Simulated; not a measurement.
# CH₄ (singlet): inputs that go wrong at a displaced geometry (v2)

2 inputs are run for CH₄ (singlet) as typed; the log has to tell whether the result can be used and what must change.

Program: an electronic-structure code, Gaussian basis. Level of theory: the settings change from run to run. These are calculated values, not measurements.

## Step 1: What is computed

The geometry is a PBE0/def2-TZVP stationary point (not a proven minimum) with its atoms shifted at random (size 0.100 Å).

5 atoms, charge 0, spin multiplicity 1.

Atoms are counted from 1 here; the program's logs count them from 0.

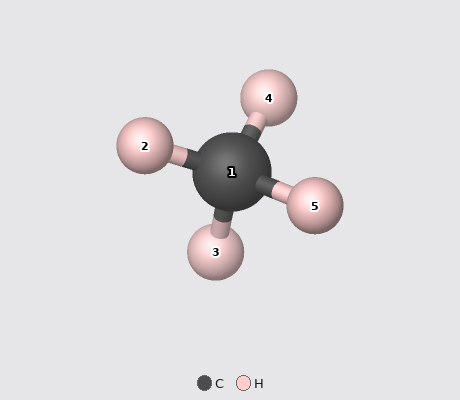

The geometry (carbon dark grey, hydrogen pink); atoms are numbered from 1 in the order of the file.

Geometry (Å):

```
C     0.0230    0.0122    0.0028
H     0.4862    0.6505    0.6436
H    -0.6968   -0.6386    0.6352
H    -0.6087    0.5610   -0.6081
H     0.5450   -0.7177   -0.7041
```

## Step 2: Input 1

File in.yaml:

```yaml
crystal:
  periodic: [false, false, false]
  atoms:
    - {symbol: C, position_ang: [0.023026, 0.012154, 0.002804]}
    - {symbol: H, position_ang: [0.486188, 0.650539, 0.643619]}
    - {symbol: H, position_ang: [-0.696809, -0.638628, 0.635167]}
    - {symbol: H, position_ang: [-0.608714, 0.561000, -0.608066]}
    - {symbol: H, position_ang: [0.544960, -0.717743, -0.704127]}
basis:
  gaussian: {orbitals: STO-3G}
correlation: {active_space: {window: {electrons: 2, orbitals: 2}, states: [{multiplicity: 1, irrep: Sigma, weights: [1]}]}}
scf: {lower_state_search: off}
```

Run with:

```console
$ dft run in.yaml --threads 1 --pin off --events-out ev --progress --plain --max-ram 2393MiB
```

What it wrote:

```text
Functional definition: HF
  name "HF"
  cite "Fock, Z. Phys. 61, 126 (1930) doi:10.1007/BF01340294"
  parent pbe
  exchange = exact_x
  correlation = 0
these checks for a lower state are left out or cut short: stability, starts, cluster_reference, orbital_swaps, neighbouring_geometries, increment
125 factors; integrals over basis functions are off by at most 1.9e-8 eV
mean field evaluation 1: about -1080.2407 eV, gradient 6.0e0 eV
mean field evaluation 2: about -1080.2744 eV, gradient 5.9e0 eV
mean field evaluation 4: about -1080.4148 eV, gradient 1.6e-1 eV
mean field evaluation 8: about -1080.4147 eV, gradient 1.6e-4 eV
mean field -1080.41471935 eV, -39.7045086047 hartree, gradient 1.1e-6 eV, S^2 0.000000; 0 other end points of the search recorded, 0 dependent functions left out
reference -1080.41471935 eV, -39.7045086047 hartree; 5, 5 occupied and 4, 4 virtual orbitals, 125 factors
Error: the irrep Sigma is not accepted for these orbitals, which take A, or 1 to 1
```

Wall time 0.06 s (1 thread of Arm Neoverse V2, shared host).

**Diagnosis.** The run stopped with an error. The symmetry label isn't in the molecule's group. To mend it, name an irrep that the log lists.

## Step 3: Input 2

File in.yaml:

```yaml
crystal:
  periodic: [false, false, false]
  atoms:
    - {symbol: C, position_ang: [0.023026, 0.012154, 0.002804]}
    - {symbol: H, position_ang: [0.486188, 0.650539, 0.643619]}
    - {symbol: H, position_ang: [-0.696809, -0.638628, 0.635167]}
    - {symbol: H, position_ang: [-0.608714, 0.561000, -0.608066]}
    - {symbol: H, position_ang: [0.544960, -0.717743, -0.704127]}
basis:
  gaussian: {orbitals: "6-31G*"}
magnetization: {spin_polarized: false, initial_magnetization: 1}
hamiltonian: {xc: hf}
accuracy: high
output: {orbitals: {seedname: orbitals}}
```

The command is unchanged.

What it wrote:

```text
Error: a molecule whose nuclei and cores have a total charge of 10 cannot have a net charge of 0 together with 1 unpaired electrons
```

Run time: 0.03 s. Hardware: 1 thread of Arm Neoverse V2, shared host.

What is wrong: The run was refused. The number of unpaired electrons doesn't fit the electron count. Cure: make charge and initial_magnetization agree.

## Step 4: Summary

```
input               level                ended                                                            cause    time
    1  CASSCF(2,2)/STO-3G  stopped by an error                 the symmetry label isn't in the molecule's group  0.06 s
    2           HF/6-31G*              refused  the number of unpaired electrons doesn't fit the electron count  0.03 s
```

1 stopped by an error, 1 refused.
